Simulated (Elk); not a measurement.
## Which kernel shows the exciton? All-electron spectra of CsH (Pm-3m)

Wanted: ε₂ and ε(0) of CsH (Pm-3m) at five levels, with cost.

Program: Elk 11.2.3 (patched build). Level of theory: LDA with a scissors shift, linear response and BSE, all-electron APW+lo. Results are calculated unless marked as measured.

**1. The starting structure**

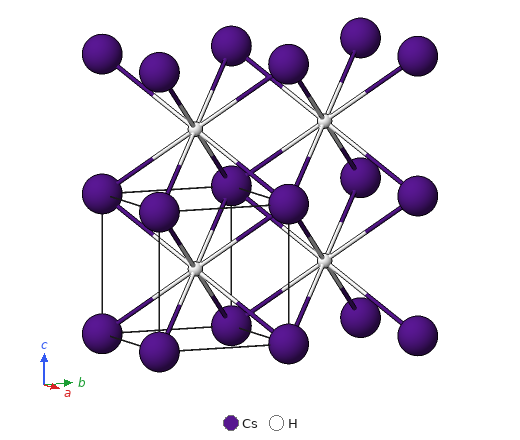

The starting structure, seen slightly off an axis (caesium purple, hydrogen white). 1×2×2 cells are drawn. Some periodic images of atoms are drawn too.

The cell and positions are those that the Materials Project relaxed with its own functionals (PBE, PBE+U or r2SCAN), kept fixed. Spin-orbit coupling is left out unless a step names it.

**2. Ground state**

The input, elk.in:

```
tasks
  0

xctype
  3

rgkmax
  8.5

gmaxvr
  18.0

lmaxapw
  10

lmaxo
  8

nxlo
  2

lorbcnd
  .true.

autolinengy
  .true.

tshift
  .false.

ngridk
  6 6 6

swidth
  0.0005

maxscl
  80

sppath
  './'

avec
  7.2157463725 0.0000000000 0.0000000000
  0.0000000000 7.2157463725 0.0000000000
  0.0000000000 0.0000000000 7.2157463725

atoms
  2
  'Cs.in'
  1
  0.0000000000 0.0000000000 0.0000000000
  'H.in'
  1
  0.5000000000 0.5000000000 0.5000000000
```

Command:

```sh
OMP_NUM_THREADS=4 elk > log
```

Numbers of over 12 decimals in the logs are rounded to 6 here.

The program printed:

```text
┌─────────────────────────┐
│ Elk code version 11.2.3 │
└─────────────────────────┘

All units are atomic (Hartree, Bohr, etc.)

┌─────────────────────────────────────────────────┐
│ Ground-state run starting from atomic densities │
└─────────────────────────────────────────────────┘

Lattice vectors :
   7.215746372       0.000000000       0.000000000
   0.000000000       7.215746372       0.000000000
   0.000000000       0.000000000       7.215746372

Reciprocal lattice vectors :
  0.8707602766       0.000000000       0.000000000
   0.000000000      0.8707602766       0.000000000
   0.000000000       0.000000000      0.8707602766

Unit cell volume      :    375.7022354
Brillouin zone volume :   0.6602308691

Muffin-tin inner radius fraction :   0.1000000000E-01

Nuclei treated as point charges

Species : 1 (Cs)
 parameters loaded from : Cs.in
 name : caesium
 nuclear charge    :   -55.00000000
 electronic charge :    55.00000000
 atomic mass :    242271.8146
 muffin-tin radius :    2.800000000
 number of radial points in muffin-tin :    697
 inner part over the whole radius :   0.9860525787E-02
 number on inner part of muffin-tin    :    498
 approximate nuclear radius :   0.9115647269E-04
 number of mesh points to nuclear radius :    252
 atomic positions (lattice), magnetic fields (Cartesian) :
  1 :   0.00000000  0.00000000  0.00000000    0.00000000  0.00000000  0.00000000

Species : 2 (H)
 parameters loaded from : H.in
 name : hydrogen
 nuclear charge    :   -1.000000000
 electronic charge :    1.000000000
 atomic mass :    1837.362221
 muffin-tin radius :    1.400000000
 number of radial points in muffin-tin :    197
 inner part over the whole radius :   0.9377970090E-02
 number on inner part of muffin-tin    :    129
 approximate nuclear radius :   0.2766748019E-04
 number of mesh points to nuclear radius :     39
 atomic positions (lattice), magnetic fields (Cartesian) :
  1 :   0.50000000  0.50000000  0.50000000    0.00000000  0.00000000  0.00000000

Total number of atoms per unit cell :    2
Total muffin-tin volume :    103.4463629
 ratio of muffin-tin to unit cell volume :   0.2753413558

Spin treatment :
 spin-unpolarised

Number of Bravais lattice symmetries :   48
Number of crystal symmetries         :   48
Crystal has inversion symmetry
Real symmetric eigensolver will be used

k-point grid :      6     6     6
k-point offset :    0.000000000       0.000000000       0.000000000
k-point set is reduced with full crystal symmetry group
Total number of k-points :       20

Muffin-tin radius times maximum |G+k| :    8.500000000
 using average radius
Maximum |G+k| for APW functions       :    4.047619048
Maximum (1/2)|G+k|²                   :    8.191609977
Maximum |G| for potential and density :    18.00000000
Constant for pseudocharge density :   13
 order of it for each species :   20  20
[...]
│ Loop number : 1 │
└─────────────────┘

Energies :
 Fermi                       :    -0.46095190025914E-01
 sum of occupied eigenvalues :     -4782.4445388332
 electron kinetic            :      8285.4996103608
 core electron kinetic       :      8046.8725719915
 Coulomb                     :     -15883.699160328
 Coulomb potential           :     -12819.778941823
 nuclear-nuclear             :     -601.03797185749
 electron-nuclear            :     -17751.746819078
 Hartree                     :      2469.0856306080
 Madelung                    :     -9473.8096894166
 xc potential                :     -248.16520737145
 exchange                    :     -181.51282480458
 correlation                 :     -5.352385
 electron entropic           :    -0.10239440984899E-11
 total energy                :     -7785.0647600480

Difference between fixed linearisation and Fermi energies (dlefe) :  -0.1786362416

Density of states at Fermi energy :   0.1999812997E-06
 (states/Hartree/unit cell)

Estimated indirect band gap :   0.1494273976
 from k-point 4 to k-point 4
Estimated direct band gap   :   0.1494273976
 at k-point 4

Charges :
 core                        :    36.00000000
 valence                     :    20.00000000
 interstitial                :    2.272273738
 muffin-tins (core leakage)
  species : 1 (Cs)
   atom 1                    :    52.90049026     (  0.9125517884E-05)
  species : 2 (H)
   atom 1                    :   0.8272359972     (   0.000000000    )
 total in muffin-tins        :    53.72772626
 total calculated charge     :    55.99999417
 total charge                :    56.00000000
 error                       :   0.5825335940E-05

[... loops left out ...]

┌──────────────────┐
│ Loop number : 14 │
└──────────────────┘

Energies :
 Fermi                       :     0.131489
 sum of occupied eigenvalues :     -4778.6411168081
 electron kinetic            :      8287.3024382846
 core electron kinetic       :      8047.2465274596
 Coulomb                     :     -15885.167971333
 Coulomb potential           :     -12818.014247781
 nuclear-nuclear             :     -601.03797185749
 electron-nuclear            :     -17756.694859540
 Hartree                     :      2472.5648600644
 Madelung                    :     -9476.1608474421
 xc potential                :     -247.92930731172
 exchange                    :     -181.56029819745
 correlation                 :     -5.352688
 electron entropic           :    -0.96708590121105E-12
 total energy                :     -7784.7785189381

Difference between fixed linearisation and Fermi energies (dlefe) :  -0.2511025320

Density of states at Fermi energy :   0.1999781750E-06
 (states/Hartree/unit cell)

Estimated indirect band gap :   0.8444759392E-01
 from k-point 20 to k-point 4
Estimated direct band gap   :   0.9133354179E-01
 at k-point 20

Charges :
 core                        :    36.00000000
 valence                     :    20.00000000
 interstitial                :    2.320133041
 muffin-tins (core leakage)
  species : 1 (Cs)
   atom 1                    :    53.02023587     (  0.8747824126E-05)
  species : 2 (H)
   atom 1                    :   0.6596310915     (   0.000000000    )
 total in muffin-tins        :    53.67986696
 total calculated charge     :    55.99999118
 total charge                :    56.00000000
 error                       :   0.8820593088E-05

┌──────────────────────────────┐
│ Self-consistent loop stopped │
└──────────────────────────────┘

Wrote STATE.OUT
```

Wall time 13 s (4 threads of Arm Neoverse V1, shared host); peak memory 0.2 GiB.

Gap 2.30 eV, least direct gap 2.49 eV on this mesh.

**3. TB09 potential**

The TB09 potential is fitted to give wider gaps than a GGA at the cost of a density functional; the difference of the two least direct gaps sets the scissors shift.

Changes to elk.in since step 2:

```diff
@@ -4,3 +4,3 @@
 xctype
-  3
+  100 208 12
 
@@ -18,9 +18,3 @@
 
-nxlo
-  2
-
 lorbcnd
-  .true.
-
-autolinengy
   .true.
@@ -37,3 +31,12 @@
 maxscl
-  80
+  35
+
+mixtype
+  3
+
+epspot
+  1.e-5
+
+epsengy
+  1.0
```

Command:

```sh
OMP_NUM_THREADS=4 elk > log
```

The program printed:

```text
┌─────────────────────────┐
│ Elk code version 11.2.3 │
└─────────────────────────┘

All units are atomic (Hartree, Bohr, etc.)

┌─────────────────────────────────────────────────┐
│ Ground-state run starting from atomic densities │
└─────────────────────────────────────────────────┘

Lattice vectors :
   7.215746372       0.000000000       0.000000000
   0.000000000       7.215746372       0.000000000
   0.000000000       0.000000000       7.215746372

Reciprocal lattice vectors :
  0.8707602766       0.000000000       0.000000000
[...]
valence                     :    20.00000000
 interstitial                :    2.103962997
 muffin-tins (core leakage)
  species : 1 (Cs)
   atom 1                    :    53.09765867     (  0.1131654108E-04)
  species : 2 (H)
   atom 1                    :   0.7983783361     (   0.000000000    )
 total in muffin-tins        :    53.89603700
 total calculated charge     :    55.99999239
 total charge                :    56.00000000
 error                       :   0.7611689448E-05

Tran-Blaha '09 constant c :    1.254545479

┌──────────────────────────────┐
│ Self-consistent loop stopped │
└──────────────────────────────┘

Wrote STATE.OUT
[key lines of the parts left out:]
total energy                :     -7597.5898047379
```

Run time: 60 s. Hardware: 4 threads; peak memory 0.21 GiB.

Gap 3.95 eV, least direct gap 3.95 eV on this mesh. The potential's own target was not met, but the gap had settled. The shift taken is 1.469 eV.

**4. Shifted mesh for spectra**

Spectra converge faster on a mesh shifted off the symmetry points, so the states are solved again there.

Changes to elk.in since step 3:

```diff
@@ -4,3 +4,3 @@
 xctype
-  100 208 12
+  3
 
@@ -18,3 +18,9 @@
 
+nxlo
+  2
+
 lorbcnd
+  .true.
+
+autolinengy
   .true.
@@ -25,3 +31,3 @@
 ngridk
-  6 6 6
+  4 4 4
 
@@ -31,12 +37,9 @@
 maxscl
-  35
+  80
 
-mixtype
-  3
+vkloff
+  0.05 0.15 0.25
 
-epspot
-  1.e-5
-
-epsengy
-  1.0
+nempty
+  10
```

Command:

```sh
OMP_NUM_THREADS=4 elk > log
```

The program printed:

```text
┌─────────────────────────┐
│ Elk code version 11.2.3 │
└─────────────────────────┘

All units are atomic (Hartree, Bohr, etc.)

┌─────────────────────────────────────────────────┐
│ Ground-state run starting from atomic densities │
└─────────────────────────────────────────────────┘

Lattice vectors :
   7.215746372       0.000000000       0.000000000
   0.000000000       7.215746372       0.000000000
   0.000000000       0.000000000       7.215746372

Reciprocal lattice vectors :
  0.8707602766       0.000000000       0.000000000
[...]
Charges :
 core                        :    36.00000000
 valence                     :    20.00000000
 interstitial                :    2.319944932
 muffin-tins (core leakage)
  species : 1 (Cs)
   atom 1                    :    53.02030354     (  0.8747893290E-05)
  species : 2 (H)
   atom 1                    :   0.6597515270     (   0.000000000    )
 total in muffin-tins        :    53.68005507
 total calculated charge     :    55.99999415
 total charge                :    56.00000000
 error                       :   0.5846099043E-05

┌──────────────────────────────┐
│ Self-consistent loop stopped │
└──────────────────────────────┘

Wrote STATE.OUT
[key lines of the parts left out:]
total energy                :     -7784.7784928695
```

It took 33 s on 4 threads; peak memory 0.21 GiB.

Gap 2.56 eV, least direct gap 2.67 eV on this mesh.

**5. Independent particles**

The simplest spectrum: a sum over transitions, no local fields.

Changes to elk.in since step 4:

```diff
@@ -1,3 +1,4 @@
 tasks
-  0
+  120
+  121
 
@@ -33,8 +34,2 @@
 
-swidth
-  0.0005
-
-maxscl
-  80
-
 vkloff
@@ -44,2 +39,20 @@
   10
+
+swidth
+  0.00551
+
+scissor
+  0.05397
+
+gmaxrf
+  2.5
+
+wplot
+  259 100 0
+  0.0 0.4760
+
+optcomp
+  1 1
+  2 2
+  3 3
```

Command:

```sh
OMP_NUM_THREADS=4 elk > log
```

The program printed:

```text
┌─────────────────────────────────┐
│ Elk code version 11.2.3 started │
└─────────────────────────────────┘

┌────────────────────┐
│ Current task : 120 │
└────────────────────┘

Info(genpmat): 1 of 64 k-points
Info(genpmat): 3 of 64 k-points
[... further progress lines ...]

Info(writepmat):
 momentum matrix elements written to file PMAT.OUT

┌────────────────────┐
│ Current task : 121 │
└────────────────────┘
Info(dielectric): 1 of 64 k-points
Info(dielectric): 2 of 64 k-points
[... further progress lines ...]

Info(dielectric):
 dielectric tensor written to EPSILON_ij.OUT
 optical conductivity written to SIGMA_ij.OUT
 for components
  i = 1, j = 1
  i = 2, j = 2
  i = 3, j = 3

┌──────────────────┐
│ Elk code stopped │
└──────────────────┘
```

Wall time 1.6 s (4 threads); peak memory 0.14 GiB.

ε(0) = 3.51, tallest peak 5.39 at 6.15 eV.

**6. RPA with local fields**

Local fields come in through the Hartree kernel.

Changes to elk.in since step 5:

```diff
@@ -1,4 +1,3 @@
 tasks
-  120
-  121
+  320
 
@@ -47,3 +46,3 @@
 gmaxrf
-  2.5
+  1.5
 
@@ -57,2 +56,5 @@
   3 3
+
+fxctype
+  1
```

Command:

```sh
OMP_NUM_THREADS=4 elk > log
```

The program printed:

```text
┌─────────────────────────────────┐
│ Elk code version 11.2.3 started │
└─────────────────────────────────┘

┌────────────────────┐
│ Current task : 320 │
└────────────────────┘
Info(tddftlr): 1 of 64 k-points
Info(tddftlr): 2 of 64 k-points
[... further progress lines ...]

Info(tddftlr):
 Dielectric tensor written to EPSILON_TDDFT_ij.OUT
 Inverse written to EPSINV_TDDFT_ij.OUT
 Macroscopic part written to EPSM_TDDFT_ij.OUT
 for components
  i = 1, j = 1
  i = 2, j = 2
  i = 3, j = 3

 Faraday angle parameters Δδ and Δβ written to FARADAY.OUT
 MOKE Kerr angle written to KERR_TDDFT.OUT
 Magnetic linear dichroism (MLD) spectrum written to MLD.OUT

 Note that the q-vector is zero and therefore the head of the
 tensor is a 3 × 3 matrix and the wings are 3 × ngrf matrices

┌──────────────────┐
│ Elk code stopped │
└──────────────────┘
```

The job ended after 4.2 s (4 threads; peak memory 0.15 GiB).

ε(0) = 3.14, tallest peak 4.71 at 6.30 eV.

**7. Bootstrap kernel**

The bootstrap kernel is long-ranged and tied to the screening, and can bind an exciton.

Changes to elk.in since step 6:

```diff
@@ -58,3 +58,3 @@
 fxctype
-  1
+  210
```

Command:

```sh
OMP_NUM_THREADS=4 elk > log
```

The program printed:

```text
┌─────────────────────────────────┐
│ Elk code version 11.2.3 started │
└─────────────────────────────────┘

┌────────────────────┐
│ Current task : 320 │
└────────────────────┘
Info(tddftlr): 1 of 64 k-points
Info(tddftlr): 2 of 64 k-points
[... further progress lines ...]
Info(tddftlr): done 10 bootstrap iterations
 head of matrix v⁻¹⸍² f_xc v⁻¹⸍² :   0.2224336084
  multiplied by -4π gives α :   -2.795183160

Info(tddftlr):
 Dielectric tensor written to EPSILON_TDDFT_ij.OUT
 Inverse written to EPSINV_TDDFT_ij.OUT
 Macroscopic part written to EPSM_TDDFT_ij.OUT
 for components
  i = 1, j = 1
  i = 2, j = 2
  i = 3, j = 3

 Faraday angle parameters Δδ and Δβ written to FARADAY.OUT
 MOKE Kerr angle written to KERR_TDDFT.OUT
 Magnetic linear dichroism (MLD) spectrum written to MLD.OUT

 Note that the q-vector is zero and therefore the head of the
 tensor is a 3 × 3 matrix and the wings are 3 × ngrf matrices

┌──────────────────┐
│ Elk code stopped │
└──────────────────┘
```

It took 4.3 s on 4 threads; peak memory 0.15 GiB; 15 s of CPU time.

ε(0) = 3.67, tallest peak 6.55 at 5.60 eV.

**8. Adiabatic LDA kernel**

A local kernel lacks the 1/q² term that binds excitons in a solid.

Changes to elk.in since step 7:

```diff
@@ -58,3 +58,3 @@
 fxctype
-  210
+  3
```

Command:

```sh
OMP_NUM_THREADS=4 elk > log
```

The program printed:

```text
┌─────────────────────────────────┐
│ Elk code version 11.2.3 started │
└─────────────────────────────────┘

┌────────────────────┐
│ Current task : 320 │
└────────────────────┘
Info(tddftlr): 1 of 64 k-points
Info(tddftlr): 2 of 64 k-points
[... further progress lines ...]

Info(tddftlr):
 Dielectric tensor written to EPSILON_TDDFT_ij.OUT
 Inverse written to EPSINV_TDDFT_ij.OUT
 Macroscopic part written to EPSM_TDDFT_ij.OUT
 for components
  i = 1, j = 1
  i = 2, j = 2
  i = 3, j = 3

 Faraday angle parameters Δδ and Δβ written to FARADAY.OUT
 MOKE Kerr angle written to KERR_TDDFT.OUT
 Magnetic linear dichroism (MLD) spectrum written to MLD.OUT

 Note that the q-vector is zero and therefore the head of the
 tensor is a 3 × 3 matrix and the wings are 3 × ngrf matrices

┌──────────────────┐
│ Elk code stopped │
└──────────────────┘
```

Run time: 6.1 s. Hardware: 4 threads; peak memory 0.15 GiB.

ε(0) = 3.35, tallest peak 5.45 at 6.15 eV.

**9. Inverse dielectric matrix**

The static inverse dielectric matrix screens the electron-hole attraction in the next steps.

Changes to elk.in since step 8:

```diff
@@ -1,3 +1,3 @@
 tasks
-  320
+  180
 
@@ -46,3 +46,3 @@
 gmaxrf
-  1.5
+  2.5
 
@@ -56,5 +56,2 @@
   3 3
-
-fxctype
-  3
```

Command:

```sh
OMP_NUM_THREADS=4 elk > log
```

The program printed:

```text
┌─────────────────────────────────┐
│ Elk code version 11.2.3 started │
└─────────────────────────────────┘

┌────────────────────┐
│ Current task : 180 │
└────────────────────┘

Info(epsinv): 1 of 10 q-points
Info(epsinv): 2 of 10 q-points
[... further progress lines ...]

Info(writeepsinv):
 inverse RPA dielectric function, ϵ⁻¹(G,G',q,w), written to EPSINV.OUT

┌──────────────────┐
│ Elk code stopped │
└──────────────────┘
```

Run time: 74 s. Hardware: 4 threads; peak memory 0.15 GiB.

**10. BSE**

Light makes an electron and a hole together. The Bethe-Salpeter equation adds their screened attraction and their exchange, in a window of bands around the gap.

Changes to elk.in since step 9:

```diff
@@ -1,3 +1,5 @@
 tasks
-  180
+  185
+  186
+  187
 
@@ -57,2 +59,8 @@
 
+nvbse
+  3
+
+ncbse
+  3
+
 sppath
```

Command:

```sh
OMP_NUM_THREADS=4 elk > log
```

The program printed:

```text
┌─────────────────────────────────┐
│ Elk code version 11.2.3 started │
└─────────────────────────────────┘

┌────────────────────┐
│ Current task : 185 │
└────────────────────┘

Info(writehmlbse): setting up BSE Hamiltonian matrix
Info(hmlxbse): 1 of 64 k-points
Info(hmlxbse): 3 of 64 k-points
[... further progress lines ...]

Info(writehmlbse): BSE Hamiltonian matrix written to HMLBSE.OUT

┌────────────────────┐
│ Current task : 186 │
└────────────────────┘
Info(writeevbse): diagonalising the BSE Hamiltonian matrix

Info(writeevbse):
 BSE eigenvectors and eigenvalues written to EVBSE.OUT
 BSE eigenvalues written to EIGVAL_BSE.OUT

┌────────────────────┐
│ Current task : 187 │
└────────────────────┘

Info(dielectric_bse):
 dielectric tensor written to EPSILON_BSE_ij.OUT
 for components
  i = 1, j = 1
  i = 2, j = 2
  i = 3, j = 3

┌──────────────────┐
│ Elk code stopped │
└──────────────────┘
```

Elapsed: 43 s, on 4 threads; peak memory 0.16 GiB; 3.1 min of CPU time.

ε(0) = 3.47, tallest peak 8.02 at 3.40 eV; lowest state 3.374 eV.

The ε₂, BSE has structure finer than the step of the table below, so its rows give means over 1 eV, whole bins alone (the curve runs from 0 to 12.9 eV). Peaks (eV: height): 3.4: 8.02, 4.5: 6.59, 6.8: 1.88, 10.8: 5.35, 11.3: 3.48, 12.7: 1.96.

Broadening 0.15 eV; scissors 1.47 eV from TB09; shifted mesh; transition window only; mean of xx, yy and zz. Limits: finite bands, cutoff and mesh; coarse k mesh; exciton not shown settled in the k mesh. Table of ε₂, BSE by photon energy; means over each step:

| photon energy (eV) | ε₂, BSE |
| --- | --- |
| 1 | 0.0435 |
| 2 | 0.155 |
| 3 | 2.57 |
| 4 | 3.93 |
| 5 | 3.75 |
| 6 | 1.17 |
| 7 | 1.61 |
| 8 | 0.412 |
| 9 | 0.160 |
| 10 | 0.457 |
| 11 | 3.24 |
| 12 | 1.29 |

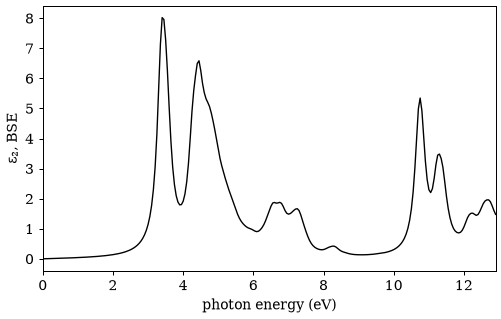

ε₂, BSE against photon energy.

**11. BSE, triplet (no exchange term)**

Changes to elk.in since step 10:

```diff
@@ -65,2 +65,5 @@
 
+hxbse
+  .false.
+
 sppath
```

Command:

```sh
OMP_NUM_THREADS=4 elk > log
```

The program printed:

```text
┌─────────────────────────────────┐
│ Elk code version 11.2.3 started │
└─────────────────────────────────┘

┌────────────────────┐
│ Current task : 185 │
└────────────────────┘

Info(writehmlbse): setting up BSE Hamiltonian matrix
Info(hmldbse): 1 of 64 k-points
Info(hmldbse): 2 of 64 k-points
[... further progress lines ...]

Info(writehmlbse): BSE Hamiltonian matrix written to HMLBSE.OUT

┌────────────────────┐
│ Current task : 186 │
└────────────────────┘
Info(writeevbse): diagonalising the BSE Hamiltonian matrix

Info(writeevbse):
 BSE eigenvectors and eigenvalues written to EVBSE.OUT
 BSE eigenvalues written to EIGVAL_BSE.OUT

┌────────────────────┐
│ Current task : 187 │
└────────────────────┘

Info(dielectric_bse):
 dielectric tensor written to EPSILON_BSE_ij.OUT
 for components
  i = 1, j = 1
  i = 2, j = 2
  i = 3, j = 3

┌──────────────────┐
│ Elk code stopped │
└──────────────────┘
```

Elapsed: 33 s, on 4 threads; peak memory 0.15 GiB; 2.2 min of CPU time.

The lowest triplet lies at 3.281 eV; without spin-orbit coupling triplets are dark, so no spectrum is read.

[end of part 1 of 2]

[Paths, hosts, dates, memory and timing lines, banners, echoed tables and standing remarks are left out of the program output.]

[Logs are printed without paths, hosts, clocks, repeated set-up lines and the standing remarks that a program may print on its own settings, such as how far it seeks lower states.]

[Runs of the session that timed out or met a known fault of the program may be left out.]

[Hosts, paths, dates, database ids (printed as entryN), source tags and the programs' standing remarks are cut or masked in the printed files.]
